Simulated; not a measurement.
**Ca: energies, forces and stress near the listed structure**

A set of self-consistent runs on Ca under further strains and shifts, swapped elements, other functionals, to map its energy surface near the listed cell.

Program: an electronic-structure code. Level of theory: DFT PBE, scalar-relativistic, plane waves, PAW. These are calculated values, not measurements.

1 further run of the same task is left out (set aside as unsound or not needed).

## Step 1: The starting structure

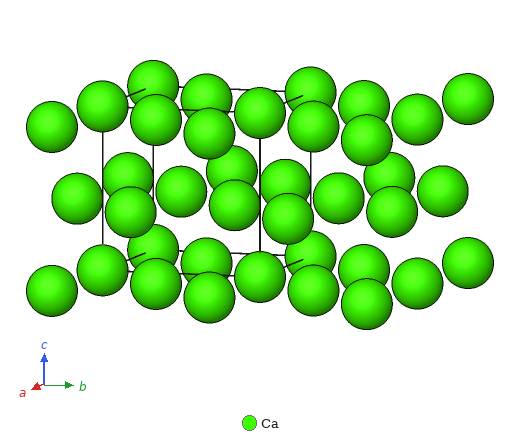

The starting structure, seen slightly off an axis (calcium green). 2×2×1 cells are drawn. Atoms on the faces are drawn again on the opposite ones. The cell drawn here is the conventional one.

Structure file:

```cif
data_structure
_symmetry_space_group_name_H-M 'P 1'
_symmetry_Int_Tables_number 1
_cell_length_a 3.9516
_cell_length_b 3.9516
_cell_length_c 3.9516
_cell_angle_alpha 60.000
_cell_angle_beta 60.000
_cell_angle_gamma 60.000
_cell_volume 43.63
loop_
_atom_site_label
_atom_site_type_symbol
_atom_site_fract_x
_atom_site_fract_y
_atom_site_fract_z
_atom_site_occupancy
Ca1 Ca 0.00000 0.00000 0.00000 1
```

The structure comes from the Crystallography Open Database.

## Step 2: Another functional, on a distorted cell: LDA

The change: strain xx, yy, zz, yz, xz, xy = +4.8, +4.8, +4.8, +0.0, +0.0, +0.0 %.

input.yaml reads:

```yaml
crystal:
  lattice:
    - [0.0, 2.927259804, 2.927259804]
    - [2.927259804, 0.0, 2.927259804]
    - [2.927259804, 2.927259804, 0.0]
  atoms:
    - { symbol: Ca, position: [0.0, 0.0, 0.0] }
basis:
  ecutwfc: 420
kpoints:
  mp_grid: { grid: [14, 14, 14] }
hamiltonian:
  xc: lda
scf:
  occupations: { method: gaussian, width: 0.1 }
output:
  forces: true
  stress: true
  eigenvalues: true
```

Launch:

```
> dft run input.yaml --threads 1 --pin off --max-ram 1331MiB --backend cpu --events-out ev --progress --plain --runs-dir out
```

The program printed:

```text
Warning: RAYON_NUM_THREADS=1 ignored (pool sized by the plan → 1); use --threads N
Engine: dft, x86_64-unknown-linux-gnu
Pseudopotentials: kind: paw
Pseudopotential: Ca, paw, valence charge 10, recommended cutoff 420 eV (normal), Ca.paw
Functional definition: SPW92
  exchange = slater_x
  correlation = pw_c
Crystal: 1 atoms, lattice volume = 50.167 Å³
Basis set: ecut = 420 eV, 941 PW (Γ)
Bands: 9, of which v1, the nominal top of the filled ones, is band 5 counted from 1 (4 counted from 0)
Symmetry: 48 space group operations
Space group: Fm-3m (ITA 225), of the structure as read, at distance tolerance 3.7e-5 Å
k-points: 104 of 2744
Non-local potential: Ca, projectors of the file, l = 0: 3, l = 1: 2, l = 2: 2
PAW form: soft (Blöchl's): semilocal exchange-correlation on the pseudo side does not see the compensation charge
PAW frozen core: Ca, regenerated for the run's functional, and the local potential with it (the file was generated under x = pbe(κ = 0.804, μ = 0.2195149727645171), c = pbe(β = 0.06672455060314922))
PAW one-centre angular grid: Ca, 110 points (default); XC on 64 Gauss nodes
Initial density: superposition of atomic densities (neutral atoms: chi_scale 0, normalization atom), corrected by the library's trained network
Initial wavefunctions: pseudopotential atomic-orbital guess
Functional: x = slater, c = lda
SCF iter   1: F=—  HF=-1772.451033 eV  |F-HF|=—  |Δ(HF+E_count)|=         —  Δρ=3.38e-3  dr2=2.94e-3  ethr=1.77e-3  ⟨swp⟩=5.5  Hψ=7467  notcnv=0
preconditioner: auto → none  [metal: Δε(μ)=0.009 eV  Ē_g=3.160 eV  σ=0.100 eV  W_gap=0.05  n_scr=8 (ndim 8)  ℏωp=7.4 eV  f_vac=0.000  D(μ)=1.39/eV (n_scr^D=14)  sad-step TF]
SCF iter   2: F=—  HF=-1772.451005 eV  |F-HF|=—  |Δ(HF+E_count)|=   2.79e-5  Δρ=1.84e-3  dr2=8.15e-4  ethr=2.94e-5  ⟨swp⟩=1.5  Hψ=1883  notcnv=0
SCF iter   3: F=—  HF=-1772.451147 eV  |F-HF|=—  |Δ(HF+E_count)|=   1.42e-4  Δρ=2.38e-4  dr2=2.64e-5  ethr=8.15e-6  ⟨swp⟩=1.4  Hψ=987  notcnv=0
SCF iter   4: F=—  HF=-1772.451146 eV  |F-HF|=—  |Δ(HF+E_count)|=   7.63e-7  Δρ=4.13e-5  dr2=3.37e-7  ethr=2.64e-7  ⟨swp⟩=2.7  Hψ=1470  notcnv=0
iter 5 did not close the SCF: its close was put off for the readings that it lacked (scf_convergence_deferred on its scf_iter line)
SCF iter   5: F=-1772.451146 eV  HF=-1772.451146 eV  |F-HF|=4.00e-9  |Δ(HF+E_count)|=   1.00e-7  Δρ=4.29e-6  dr2=1.59e-8  ethr=3.37e-9  ⟨swp⟩=2.8  Hψ=1382  notcnv=0
SCF iter   6: F=-1772.451146 eV  HF=-1772.451146 eV  |F-HF|=4.17e-10  |Δ(HF+E_count)|=   2.14e-9  Δρ=1.04e-6  dr2=1.05e-9  ethr=1.59e-10  ⟨swp⟩=2.0  Hψ=2841  notcnv=0
SCF 1 converged in 6 iterations: F = -1772.451146 eV  dr2 = 1.05e-9
SCF converged after 6 iterations
Free energy (F): -1772.451146 eV
Harris-Foulkes:  -1772.451146 eV  (|F-HF|=4.17e-10)
Internal energy: -1772.444093 eV  (E = F + TS)
E sigma→0 (E₀):  -1772.447620 eV
Entropy (-TS):   -0.007053 eV (-7.053 meV/atom)
Fermi energy:    3.643918 eV
--- Per-component energies (eV) ---
  E_band       = -189.911672
  E_kinetic    = 273.278500
  E_local      = -902.941165  (includes V_loc(G=0)·N_el)
  E_nonlocal   = 66.891908
  E_hartree    = 302.741531
  E_xc         = -132.799183
  E_vxc        = -166.833449  (∫ρ·V_xc dr)
  E_paw        = -816.057635  (= ΣΔE_a)
  E_vpaw       = -65.789707  (= ΣTr[D̂ρ^β])
  E_aug_tail   = -0.000005  (compensation charges beyond the density's cutoff)
  E_ewald      = -563.841210
  E_core_change = 0.283166  (= ΣΔE_core)
  E_smearing   = -0.007053  (= −TS)
  E_closure    = -0.000000  (closes the sum)
  Σ components = -1772.451146   (vs F -1772.451146, Δ=0.00e0)
--- Forces (eV/Å), atoms counted from 1 ---
  atom   1  Ca     0.00000000    -0.00000000    -0.00000000
  max |Σ_I F_I| component: 2.38e-31 eV/Å
--- Stress (GPa, compression-positive) ---
       -3.376388       0.000000       0.000000
       -0.000000      -3.376388      -0.000000
       -0.000000      -0.000000      -3.376388
  P = ⅓ Tr σ = -3.3764 GPa (-33.764 kbar)
--- Band table (eV; the first three rows and the last of 104) ---
  k-point 0: bands = ["-38.4329", "-19.6004", "-19.6004", "-19.6004", "-0.0739", "5.6091", "5.6091", "5.6091", "6.4613"]
  k-point 1: bands = ["-38.4326", "-19.6040", "-19.6009", "-19.6009", "0.0022", "5.5366", "5.6365", "5.6365", "6.4397"]
  k-point 2: bands = ["-38.4317", "-19.6144", "-19.6024", "-19.6024", "0.2273", "5.3370", "5.6993", "5.6993", "6.4016"]
  k-point 103: bands = ["-38.4247", "-19.6539", "-19.6445", "-19.6285", "3.8604", "4.2187", "4.2546", "5.7548", "7.1560"]
```

It took 7.5 s on 1 thread of an x86-64 CPU, shared host; peak memory 0.33 GiB.

## Step 3: A change within the space group

What differs from the listed cell: strain xx, yy, zz, yz, xz, xy = -2.8, -2.8, -2.8, +0.0, +0.0, +0.0 %.

input.yaml reads:

```yaml
crystal:
  lattice:
    - [0.0, 2.714593242, 2.714593242]
    - [2.714593242, 0.0, 2.714593242]
    - [2.714593242, 2.714593242, 0.0]
  atoms:
    - { symbol: Ca, position: [0.0, 0.0, 0.0] }
basis:
  ecutwfc: 420
kpoints:
  mp_grid: { grid: [14, 14, 14] }
hamiltonian:
  xc: pbe
scf:
  occupations: { method: gaussian, width: 0.1 }
output:
  forces: true
  stress: true
  eigenvalues: true
```

Launch:

```
> dft run input.yaml --threads 1 --pin off --max-ram 1331MiB --backend cpu --events-out ev --progress --plain --runs-dir out
```

The program printed:

```text
Warning: RAYON_NUM_THREADS=1 ignored (pool sized by the plan → 1); use --threads N
[... 3 set-up lines as earlier in the session ...]
Functional definition: PBE
  parameter kappa = 0.804
  parameter beta = 0.06672455060314922
  exchange = pbe_x(kappa = kappa, mu = beta*pi^2/3)
  correlation = pbe_c(beta = beta)
Crystal: 1 atoms, lattice volume = 40.008 Å³
Basis set: ecut = 420 eV, 749 PW (Γ), exchange–correlation on 54×54×54 points (8 copies of the dense FFT grid, shifted against one another)
Bands: 9, of which v1, the nominal top of the filled ones, is band 5 counted from 1 (4 counted from 0)
[... 1 set-up line as earlier in the session ...]
Space group: Fm-3m (ITA 225), of the structure as read, at distance tolerance 3.4e-5 Å
k-points: 104 of 2744
[... 5 set-up lines as earlier in the session ...]
Functional: x = pbe(κ = 0.804, μ = 0.2195149727645171), c = pbe(β = 0.06672455060314922)
SCF iter   1: F=—  HF=-1816.857062 eV  |F-HF|=—  |Δ(HF+E_count)|=         —  Δρ=8.73e-4  dr2=3.05e-4  ethr=1.77e-3  ⟨swp⟩=5.7  Hψ=7539  notcnv=0
preconditioner: auto → none  [metal: Δε(μ)=0.022 eV  Ē_g=3.638 eV  σ=0.100 eV  W_gap=0.12  n_scr=8 (ndim 8)  ℏωp=8.3 eV  f_vac=0.000  D(μ)=1.40/eV (n_scr^D=14)  sad-step TF]
SCF iter   2: F=—  HF=-1816.857150 eV  |F-HF|=—  |Δ(HF+E_count)|=   8.85e-5  Δρ=5.35e-4  dr2=1.17e-4  ethr=3.05e-6  ⟨swp⟩=2.3  Hψ=2268  notcnv=0
SCF iter   3: F=—  HF=-1816.857229 eV  |F-HF|=—  |Δ(HF+E_count)|=   7.86e-5  Δρ=1.28e-4  dr2=1.04e-5  ethr=1.17e-6  ⟨swp⟩=2.0  Hψ=1044  notcnv=0
SCF iter   4: F=—  HF=-1816.857226 eV  |F-HF|=—  |Δ(HF+E_count)|=   3.27e-6  Δρ=4.61e-5  dr2=5.82e-7  ethr=1.04e-7  ⟨swp⟩=2.2  Hψ=1344  notcnv=0
iter 5 did not close the SCF: its close was put off for the readings that it lacked (scf_convergence_deferred on its scf_iter line)
SCF iter   5: F=-1816.857226 eV  HF=-1816.857226 eV  |F-HF|=6.71e-8  |Δ(HF+E_count)|=   5.93e-7  Δρ=1.13e-5  dr2=9.17e-8  ethr=5.82e-9  ⟨swp⟩=2.1  Hψ=1440  notcnv=0
SCF iter   6: F=-1816.857226 eV  HF=-1816.857226 eV  |F-HF|=5.60e-9  |Δ(HF+E_count)|=   3.79e-8  Δρ=3.38e-6  dr2=7.61e-9  ethr=9.17e-10  ⟨swp⟩=2.0  Hψ=3195  notcnv=0
SCF 1 converged in 6 iterations: F = -1816.857226 eV  dr2 = 7.61e-9
SCF converged after 6 iterations
Free energy (F): -1816.857226 eV
Harris-Foulkes:  -1816.857226 eV  (|F-HF|=5.60e-9)
Internal energy: -1816.850199 eV  (E = F + TS)
E sigma→0 (E₀):  -1816.853713 eV
Entropy (-TS):   -0.007027 eV (-7.027 meV/atom)
Fermi energy:    5.317946 eV
--- Per-component energies (eV) ---
  E_band       = -170.532806
  E_kinetic    = 276.064049
  E_local      = -832.349730  (includes V_loc(G=0)·N_el)
  E_nonlocal   = 63.737873
  E_hartree    = 278.100494
  E_xc         = -136.115832
  E_vxc        = -169.681528  (∫ρ·V_xc dr)
  E_paw        = -858.273409  (= ΣΔE_a)
  E_vpaw       = -64.501854  (= ΣTr[D̂ρ^β])
  E_aug_tail   = -0.000006  (compensation charges beyond the density's cutoff)
  E_ewald      = -608.013637
  E_smearing   = -0.007027  (= −TS)
  E_closure    = 0.000000  (closes the sum)
  Σ components = -1816.857226   (vs F -1816.857226, Δ=0.00e0)
--- Forces (eV/Å), atoms counted from 1 ---
  atom   1  Ca     0.00000000     0.00000000     0.00000000
  max |Σ_I F_I| component: 6.37e-32 eV/Å
--- Stress (GPa, compression-positive) ---
        1.000831       0.000000       0.000000
        0.000000       1.000831      -0.000000
        0.000000       0.000000       1.000831
  P = ⅓ Tr σ = 1.0008 GPa (10.008 kbar)
--- Band table (eV; the first three rows and the last of 104) ---
  k-point 0: bands = ["-36.5811", "-17.4899", "-17.4899", "-17.4899", "1.2088", "7.7306", "7.7306", "7.7306", "8.8671"]
  k-point 1: bands = ["-36.5803", "-17.4984", "-17.4910", "-17.4910", "1.3000", "7.6299", "7.7662", "7.7662", "8.8351"]
  k-point 2: bands = ["-36.5778", "-17.5220", "-17.4942", "-17.4942", "1.5689", "7.3596", "7.8474", "7.8474", "8.7771"]
  k-point 103: bands = ["-36.5580", "-17.6100", "-17.5885", "-17.5523", "5.4435", "5.9944", "6.1029", "8.0992", "9.7951"]
```

Wall time 7.5 s (1 thread of an x86-64 CPU, shared host); peak memory 0.33 GiB.

## Step 4: Changed: starting moments, ecutwfc 450 eV, xc rpbe, spin_polarized true

input.yaml reads:

```yaml
crystal:
  lattice:
    - [0.0, 2.714593242, 2.714593242]
    - [2.714593242, 0.0, 2.714593242]
    - [2.714593242, 2.714593242, 0.0]
  atoms:
    - { symbol: Ca, position: [0.0, 0.0, 0.0], spin: -4.0 }
basis:
  ecutwfc: "450 eV"
kpoints:
  mp_grid: { grid: [14, 14, 14] }
hamiltonian:
  xc: rpbe
scf:
  occupations: { method: gaussian, width: 0.1 }
output:
  forces: true
  eigenvalues: true
  stress: true
magnetization:
  spin_polarized: true
```

Launch:

```
> dft run input.yaml --threads 1 --pin off --max-ram 1331MiB --backend cpu --events-out ev --progress --plain --runs-dir out
```

The program printed:

```text
Warning: RAYON_NUM_THREADS=1 ignored (pool sized by the plan → 1); use --threads N
[... 3 set-up lines as earlier in the session ...]
Functional definition: RPBE
[... 2 set-up lines as earlier in the session ...]
  exchange = rpbe_x(kappa = kappa, mu = beta*pi^2/3)
[... 1 set-up line as earlier in the session ...]
Crystal: 1 atoms, lattice volume = 40.008 Å³
Basis set: ecut = 450 eV, 893 PW (Γ), exchange–correlation on 54×54×54 points (8 copies of the dense FFT grid, shifted against one another)
Bands: 11, of which v1, the nominal top of the filled ones, is band 5 counted from 1 (4 counted from 0)
[... 2 set-up lines as earlier in the session ...]
Magnetic group: BNS 225.116 (UNI 1618), of the structure as read, at distance tolerance 3.4e-5 Å
k-points: 104 of 2744
[... 4 set-up lines as earlier in the session ...]
Initial density: superposition of atomic densities (chi_scale 0.1, normalization cell)
Starting moments: Σ|m| = 4 μB on 1 of 1 site
[... 1 set-up line as earlier in the session ...]
Functional: x = rpbe, c = pbe(β = 0.06672455060314922)
iter 1 solved again at ethr=5.21e-4 eV; its pass at ethr=3.10e-3 eV (dr2=5.21e-2 eV) is discarded
SCF iter   1: F=—  HF=-1818.028773 eV  |F-HF|=—  |Δ(HF+E_count)|=         —  Δρ=1.42e-1 (↑1.42e-1 ↓1.35e-1)  dr2=5.34e-2  dr2_m=7.07e0  M=-0.918 μB ∫|m|=0.918 μB  β_m=0.30  ethr=5.21e-4  ⟨swp⟩=1.0  Hψ=21904  notcnv=0
preconditioner: auto → none  [metal: Δε(μ)=0.011 eV  Ē_g=4.900 eV  σ=0.100 eV  W_gap=0.06  n_scr=8 (ndim 8)  ℏωp=8.3 eV  f_vac=0.000  D(μ)=1.56/eV (n_scr^D=14)  sad-step TF]
SCF iter   2: F=—  HF=-1819.545500 eV  |F-HF|=—  |Δ(HF+E_count)|=    1.52e0  Δρ=1.02e-1 (↑1.02e-1 ↓9.91e-2)  dr2=1.47e-2  dr2_m=3.70e0  M=-0.746 μB ∫|m|=0.746 μB  β_m=0.30  ethr=5.21e-4  ⟨swp⟩=2.6  Hψ=4285  notcnv=0
SCF iter   3: F=—  HF=-1820.323193 eV  |F-HF|=—  |Δ(HF+E_count)|=   7.78e-1  Δρ=7.30e-2 (↑7.30e-2 ↓7.28e-2)  dr2=3.11e-3  dr2_m=1.95e0  M=-0.594 μB ∫|m|=0.594 μB  β_m=0.30  ethr=1.47e-4  ⟨swp⟩=2.1  Hψ=4320  notcnv=0
SCF iter   4: F=—  HF=-1820.730352 eV  |F-HF|=—  |Δ(HF+E_count)|=   4.07e-1  Δρ=5.28e-2 (↑5.23e-2 ↓5.28e-2)  dr2=5.78e-4  dr2_m=1.01e0  M=-0.496 μB ∫|m|=0.496 μB  β_m=0.30  ethr=3.11e-5  ⟨swp⟩=2.0  Hψ=4514  notcnv=0
SCF iter   5: F=—  HF=-1820.940805 eV  |F-HF|=—  |Δ(HF+E_count)|=   2.10e-1  Δρ=3.81e-2 (↑3.78e-2 ↓3.81e-2)  dr2=4.19e-4  dr2_m=5.27e-1  M=-0.424 μB ∫|m|=0.424 μB  β_m=0.30  ethr=5.78e-6  ⟨swp⟩=2.0  Hψ=4000  notcnv=0
SCF iter   6: F=—  HF=-1821.052640 eV  |F-HF|=—  |Δ(HF+E_count)|=   1.12e-1  Δρ=2.74e-2 (↑2.74e-2 ↓2.74e-2)  dr2=1.43e-4  dr2_m=2.75e-1  M=-0.365 μB ∫|m|=0.365 μB  β_m=0.30  ethr=4.19e-6  ⟨swp⟩=2.0  Hψ=3942  notcnv=0
SCF iter   7: F=—  HF=-1821.113063 eV  |F-HF|=—  |Δ(HF+E_count)|=   6.04e-2  Δρ=1.99e-2 (↑1.97e-2 ↓1.99e-2)  dr2=1.18e-4  dr2_m=1.44e-1  M=-0.319 μB ∫|m|=0.319 μB  β_m=0.30  ethr=1.43e-6  ⟨swp⟩=2.0  Hψ=3364  notcnv=0
Mixer restart at iter 7: flushing history
spin-set hold released at iteration 7 (site moments contracting): the magnetisation degrees of freedom join the quasi-Newton model from the next iteration; the mixer history was flushed
SCF iter   8: F=—  HF=-1821.146074 eV  |F-HF|=—  |Δ(HF+E_count)|=   3.30e-2  Δρ=1.44e-2 (↑1.43e-2 ↓1.44e-2)  dr2=1.03e-4  dr2_m=7.57e-2  M=-0.284 μB ∫|m|=0.284 μB  β_m=0.65  ethr=1.18e-6  ⟨swp⟩=2.0  Hψ=3351  notcnv=0
SCF iter   9: F=—  HF=-1821.189066 eV  |F-HF|=—  |Δ(HF+E_count)|=   4.30e-2  Δρ=8.01e-4 (↑8.01e-4 ↓7.94e-4)  dr2=1.66e-5  dr2_m=2.30e-4  M=-0.158 μB ∫|m|=0.158 μB  β_m=0.82  ethr=1.03e-6  ⟨swp⟩=2.1  Hψ=4012  notcnv=0
SCF iter  10: F=—  HF=-1821.190783 eV  |F-HF|=—  |Δ(HF+E_count)|=   1.72e-3  Δρ=5.06e-4 (↑5.06e-4 ↓4.93e-4)  dr2=4.58e-6  dr2_m=9.07e-5  M=-0.128 μB ∫|m|=0.128 μB  β_m=0.91  ethr=1.66e-7  ⟨swp⟩=2.4  Hψ=3418  notcnv=0
SCF iter  11: F=—  HF=-1821.191958 eV  |F-HF|=—  |Δ(HF+E_count)|=   1.18e-3  Δρ=2.03e-4 (↑1.89e-4 ↓2.03e-4)  dr2=3.74e-6  dr2_m=1.33e-5  M=-0.079 μB ∫|m|=0.079 μB  β_m=0.96  ethr=4.58e-8  ⟨swp⟩=3.0  Hψ=3575  notcnv=0  defer=1
SCF iter  12: F=—  HF=-1821.192164 eV  |F-HF|=—  |Δ(HF+E_count)|=   2.06e-4  Δρ=1.47e-4 (↑1.34e-4 ↓1.47e-4)  dr2=1.07e-6  dr2_m=7.01e-6  M=-0.062 μB ∫|m|=0.062 μB  β_m=0.98  ethr=3.74e-8  ⟨swp⟩=2.8  Hψ=3539  notcnv=0  defer=1
SCF iter  13: F=—  HF=-1821.192434 eV  |F-HF|=—  |Δ(HF+E_count)|=   2.70e-4  Δρ=5.86e-5 (↑5.86e-5 ↓4.48e-5)  dr2=3.17e-7  dr2_m=9.28e-7  M=-0.021 μB ∫|m|=0.021 μB  β_m=0.99  ethr=1.07e-8  ⟨swp⟩=4.4  Hψ=4426  notcnv=0  defer=1
SCF iter  14: F=—  HF=-1821.192470 eV  |F-HF|=—  |Δ(HF+E_count)|=   3.58e-5  Δρ=1.58e-5 (↑1.35e-5 ↓1.58e-5)  dr2=1.05e-8  dr2_m=7.59e-8  M=-0.006 μB ∫|m|=0.006 μB  β_m=0.99  ethr=1.00e-9  ⟨swp⟩=4.2  Hψ=14089  notcnv=0
SCF iter  15: F=—  HF=-1821.192473 eV  |F-HF|=—  |Δ(HF+E_count)|=   3.48e-6  Δρ=8.44e-7 (↑8.44e-7 ↓7.44e-7)  dr2=1.32e-10  dr2_m=1.95e-10  M=0.000 μB ∫|m|=0.000 μB  β_m=1.00  ethr=1.05e-10  ⟨swp⟩=7.5  Hψ=12013  notcnv=0
SCF iter  16: F=-1821.192473 eV  HF=-1821.192473 eV  |F-HF|=5.84e-11  |Δ(HF+E_count)|=   3.55e-9  Δρ=1.45e-7 (↑1.20e-7 ↓1.45e-7)  dr2=5.25e-12  dr2_m=5.70e-12  M=0.000 μB ∫|m|=0.000 μB  ethr=1.32e-12  ⟨swp⟩=2.9  Hψ=4387  notcnv=0
SCF 1 converged in 16 iterations: F = -1821.192473 eV  dr2 = 5.25e-12
WARN: the starting moments were not kept: the SCF closed with an absolute magnetisation of 4.2e-5 μB, where they sum to 4 μB in size (1 site). That is at most 0.1 of that sum. Measured as dr2_m measures the in/out step, that magnetisation stands 1.5e-10 eV from none, at or under the dr2_threshold of 1.0e-7 eV: it is no larger than a step whose dr2_m would equal this threshold. The system may hold no moment; this SCF shows only that its start led to no more than that. To try another start: raise the starting moments (crystal.atoms[].spin, magnetization.per_species, magnetization.initial_magnetization, or on a non-collinear deck that types none of these the spinor_matrix: blocks that start its atoms; where the total moment is fixed, keep their sum and leave initial_magnetization as it is; typed ones take the place of any that the run laid by itself, positive ones on a crystal's lanthanoids without a Hubbard term where scf.initial_density.shell_occupations: [] is typed) or, if the notice of its spin-set hold's release reads "site moments contracting" or "site moments show no strong build", lengthen the hold (scf.mixing.spin_hold: { on: { confirm: 4 } }). Each may lead to a state that holds a moment. A second SCF, from the converged charge density, with the starting moments and any scf.initial_density.shell_occupations laid on it anew, would have followed, and was not run: the deck does not ask for one (magnetization.retry_lost_moments is false, the default). To let it run, set magnetization.retry_lost_moments: true and run the deck again, where that key's refused combinations let it; where memory then withholds it, that run's warning says so.
SCF converged after 16 iterations
Magnetization: 0.0000 μB (5.0000 up, 5.0000 down)
Absolute magnetization: 0.0000 μB (∫|ρ↑−ρ↓|, with the PAW one-centre terms)
Spin contamination: 0.0000 ħ² per cell (⟨S²⟩ above its minimum at these occupations)
Per-site moments (μB) at R_I (Å): [(1.8884022571736652e-5, 1.583593513904634)]
Free energy (F): -1821.192473 eV
Harris-Foulkes:  -1821.192473 eV  (|F-HF|=5.84e-11)
Internal energy: -1821.185436 eV  (E = F + TS)
E sigma→0 (E₀):  -1821.188955 eV
Entropy (-TS):   -0.007038 eV (-7.038 meV/atom)
Fermi energy:    5.421942 eV
--- Per-component energies (eV) ---
  E_band       = -170.058774
  E_kinetic    = 276.333186
  E_local      = -831.475001  (includes V_loc(G=0)·N_el)
  E_nonlocal   = 62.633298
  E_hartree    = 278.150466
  E_xc         = -136.796385
  E_vxc        = -169.937445  (∫ρ·V_xc dr)
  E_paw        = -861.966114  (= ΣΔE_a)
  E_vpaw       = -63.913788  (= ΣTr[D̂ρ^β])
  E_aug_tail   = -0.000006  (compensation charges beyond the density's cutoff)
  E_ewald      = -608.013637
  E_core_change = -0.051242  (= ΣΔE_core)
  E_smearing   = -0.007038  (= −TS)
  E_closure    = 0.000000  (closes the sum)
  Σ components = -1821.192473   (vs F -1821.192473, Δ=0.00e0)
--- Forces (eV/Å), atoms counted from 1 ---
  atom   1  Ca     0.00000000     0.00000000     0.00000000
  max |Σ_I F_I| component: 6.98e-32 eV/Å
--- Stress (GPa, compression-positive) ---
        2.013111      -0.000000       0.000000
       -0.000000       2.013111       0.000000
        0.000000      -0.000000       2.013111
  P = ⅓ Tr σ = 2.0131 GPa (20.131 kbar)
--- Band table (eV; the first three rows and the last of 208) ---
  k-point 0 ↑: bands = ["-36.5968", "-17.4451", "-17.4451", "-17.4451", "1.3272", "7.8894", "7.8894", "7.8894", "9.0224", "9.0224", "14.7055"]
  k-point 1 ↑: bands = ["-36.5960", "-17.4533", "-17.4462", "-17.4462", "1.4182", "7.7869", "7.9249", "7.9249", "8.9900", "8.9900", "14.8288"]
  k-point 2 ↑: bands = ["-36.5936", "-17.4765", "-17.4493", "-17.4493", "1.6862", "7.5116", "8.0054", "8.0054", "8.9313", "8.9313", "14.8193"]
  k-point 103 ↓: bands = ["-36.5742", "-17.5628", "-17.5417", "-17.5062", "5.5561", "6.1217", "6.2207", "8.2572", "9.9453", "10.7299", "11.1305"]
```

It took 24 s on 1 thread of an x86-64 CPU, shared host; peak memory 0.36 GiB.

| run | ending | energy change | pressure (GPa) | gap (eV) | force (eV/Å) | cycles | time |
| --- | --- | --- | --- | --- | --- | --- | --- |
| step 3 | converged | - | 1.0 | 0.00 | 0.00 | 6 | 7.5 s |
| variant | converged | not comparable | 2.0 | 0.00 | 0.00 | 16 | 24 s |

Total energies don't compare across a change of functional; the pressure goes from 1.0 to 2.0 GPa. The spin polarisation and cutoff changed too. Cost: 16 SCF cycles against 6, 24 s against 7.5 s.

[end of part 1 of 2]
